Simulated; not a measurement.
# Bands by layer and vacuum level of the (100) face of fcc Cu (5-atom slab), part 3 of 3

Wanted: the bands by layer, the work function or ionisation potential, and valence spectra of the (100) face of fcc Cu (5-atom slab).

What experiments report for this system:
- Work function, clean Cu(100) surface: 4.65 eV (UPS (He I) secondary electron cut-off, normal emission; single crystal cleaned by Ar+ bombardment and annealing in UHV). “Self-assembly of the chiral donor-acceptor molecule DCzDCN on Cu(100)”, 2023, arxiv:2310.19534.
- Work function, bare Cu(100) surface: 4.73 eV (clean single crystal surface, literature value; cited literature value, quoted in passing; measurement method and temperature not given). Quoted in “Contrasting Mechanisms for Photodissociation of Methyl Halides Adsorbed on Thin Films of C6H6 and C6F6”, 2021, arxiv:2101.10381.

DFT, PBEsol, plane-wave PAW, scalar-relativistic; PAW set soft_1.

So far, work function, upper face (eV): step 2 (relaxation) 4.61.

### 3. Bands by layer (continued)

The broadened DOS, unweighted empty DOS has structure finer than the step of the table below, so its rows give means over 0.5 eV, whole bins alone (the curve runs from -0.925 to 6.67 eV). Peaks (eV: height): 0.97: 1.69, 3.98: 1.93, 6.28: 2.63.

Broadened DOS, unweighted empty DOS against E, zero at the Fermi level; means over each step:

```
E (eV)  broadened DOS, unweighted empty DOS (states/eV/cell)
  -0.5                                                0.0480
   0.0                                                 0.818
   0.5                                                  1.46
   1.0                                                  1.63
   1.5                                                  1.36
   2.0                                                  1.35
   2.5                                                  1.34
   3.0                                                  1.27
   3.5                                                  1.63
   4.0                                                  1.88
   4.5                                                  1.58
   5.0                                                  1.64
   5.5                                                  2.14
   6.0                                                  2.29
```

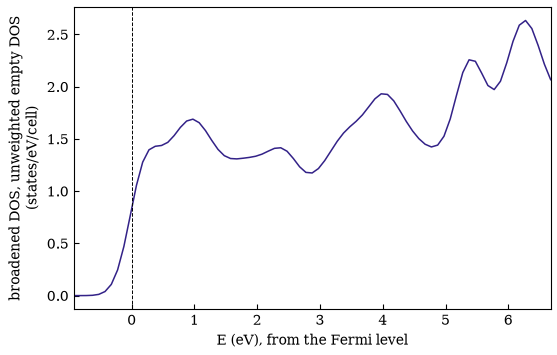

Broadened DOS, unweighted empty DOS, plotted against E.

Recipe: projected DOS times atomic cross section and asymmetry factor (linear light, 54.7° from the polarisation), occupied states only, Fermi edge at 77 K, a Lorentzian width of 0.2 eV growing by 0.03 eV per eV of binding energy, and a resolution of 0.2 eV. Each atom is damped by exp[−depth/(λ cos θ)], θ = 0° from the normal, λ from the universal curve. Curves are cut 10 eV under the photon energy, above any shell that the free atom's threshold puts out of reach, or at the lower edge of the window: 11.2 eV at 21.2 eV, 11.2 eV at 100 eV, 11.2 eV at 1486.7 eV, 11.2 eV at 2984.3 eV and 11.2 eV at 5950 eV. A star in tables and legends marks shells that hold the states left over by the projection (1.4 % of the filled ones), a stand-in for orbitals that the files don't project on. Matrix elements of the solid and inelastic losses aren't modelled, nor non-dipole terms, which matter above 3 keV.

Share of each shell in the spectrum's area (%), by photon energy:

```
shell  21.2 eV  100 eV  1486.7 eV  2984.3 eV  5950 eV
Cu 4s      0.4     0.3        3.6       10.9     30.1
Cu 3d     99.5    99.7       96.3       88.8     69.5
```

Cross sections used, in Mb an electron:

```
shell  21.2 eV  100 eV  1486.7 eV  2984.3 eV  5950 eV
Cu 4s    0.027   0.018     2.8e-4     7.0e-5   1.5e-5
Cu 3d     0.80    0.72     8.0e-4     6.0e-5   3.7e-6
```

Regions along c: top from 11.9 to 18.1 Å, middle from 9.3 to 11.9 Å.

States with weight above 0.08 nearest the zero at M of the zone, within the window kept, -8.0 to 1.6 eV (levels that the program groups as degenerate share a row):

```
E (eV)  weight, total  weight, top  weight, middle
 -1.99           1.00         0.44            0.13
 -1.72           1.00         0.39            0.22
 -1.69           1.00         0.50            0.01
 -1.65           2.00         0.76            0.49
 -1.58           1.00         0.40            0.20
 -1.58           1.00         0.49            0.02
 -1.58           1.00         0.49            0.02
 -1.53           1.00         0.00            1.00
 -1.15           1.00         0.50            0.00
 -1.15           1.00         0.50            0.00
```

States with weight above 0.08 nearest the zero at Γ of the zone, within the window kept, -8.0 to 1.6 eV (levels that the program groups as degenerate share a row):

```
E (eV)  weight, total  weight, top  weight, middle
 -2.12           1.00         0.42            0.15
 -2.11           1.00         0.49            0.02
 -1.84           1.00         0.39            0.23
 -1.83           1.00         0.20            0.60
 -1.66           2.00         0.97            0.06
 -1.51           1.00         0.50            0.00
 -1.49           1.00         0.48            0.05
 -1.46           2.00         0.79            0.43
  0.09           1.00         0.45            0.10
  1.50           1.00         0.37            0.26
```

States with weight above 0.08 nearest the zero at X of the zone, within the window kept, -8.0 to 1.6 eV (levels that the program groups as degenerate share a row):

```
E (eV)  weight, total  weight, top  weight, middle
 -1.77           1.00         0.48            0.04
 -1.64           1.00         0.31            0.38
 -1.61           1.00         0.50            0.01
 -1.59           1.00         0.39            0.21
 -1.51           1.00         0.43            0.15
 -0.70           1.00         0.28            0.45
 -0.46           1.00         0.44            0.12
 -0.32           1.00         0.25            0.50
 -0.17           1.00         0.49            0.02
 -0.15           1.00         0.49            0.02
```

The largest force component on a free atom is 0.027 eV/Å, so the atoms are at rest for these settings too. The work function differs by 0.07 eV from that of the relaxation's coarser mesh, a measure of the mesh error. At the Fermi level the DOS is 1.49 states/eV a cell.

### 4. Summary of results

| Quantity | Value |
| --- | --- |
| work function | 4.53 eV |
| states held at the top | -0.15 eV at X (49 % on each face); -0.17 eV at X (49 % on each face); -1.15 eV at M (50 % on each face); -1.15 eV at M (50 % on each face) |
| Cu 3d centre of the filled part above −10 eV, from the plotted curve, layer 1 | -2.49 eV |
| Cu 3d centre of the filled part above −10 eV, from the plotted curve, layer 3 | -2.95 eV |

The Fermi level of the (100) face of fcc Cu (5-atom slab) lies 4.53 eV below the vacuum. 15 levels of weight over 0.3 between −3.0 and 1.7 eV at the labelled points keep to the outer layers (over 36 % in the top region, under 6 % in the middle), as surface states do (in so thin a slab a quantum-well level with a node in the middle can look the same); of these the nearest to the zero is at -0.15 eV (X). At 21.2 eV the valence spectrum has its highest listed peak within 10.8 eV at 1.8 eV (Cu 3d). At 1486.7 eV the valence spectrum has its highest listed peak within 10.8 eV at 1.8 eV (Cu 3d). The shell named is the one with most of the intensity, cross sections included, not always the one with most states there. In the main run, from 1486.7 eV towards hard X-rays the Cu 4s share grows by 26 points, as its cross section falls more slowly with photon energy than those of the shells it gains on. Against experiment, the work function is 4.53 eV here and 4.65 eV measured (“Self-assembly of the chiral donor-acceptor molecule DCzDCN on Cu(100)”, 2023, arxiv:2310.19534), 0.12 eV lower in the calculation. Papers on this face give 4.65 to 4.73 eV, so a single measurement carries that much doubt. Small or evenly spaced maxima in the DOS and spectra can be ripples of the k-mesh or the slab's few quantum-well levels. The slab's own atoms span 6.9 Å, so bulk bands appear as a few quantum-well levels, and states of the two faces can mix.

Run times and hardware (PBEsol, Cu, 5 atoms, cutoff 420 eV), all on 4 threads of Arm Neoverse V2, shared host:

| run | k-mesh | wall time |
| --- | --- | --- |
| relaxation of atoms | 12×12×1 | 13 s |
| SCF, states at listed k-points and DOS | 14×14×1 | 11 s |

[Logs are printed without paths, hosts, clocks, repeated set-up lines and the standing remarks that a program may print on its own settings, such as how far it seeks lower states.]

[Hosts, paths, dates, database ids (printed as entryN), source tags and the programs' standing remarks are cut or masked in the printed files.]

[Maps of the electrostatic potential energy from the program leave out the sawtooth potential of an applied field or a dipole correction, so their vacuum need not be flat; work functions include it.]
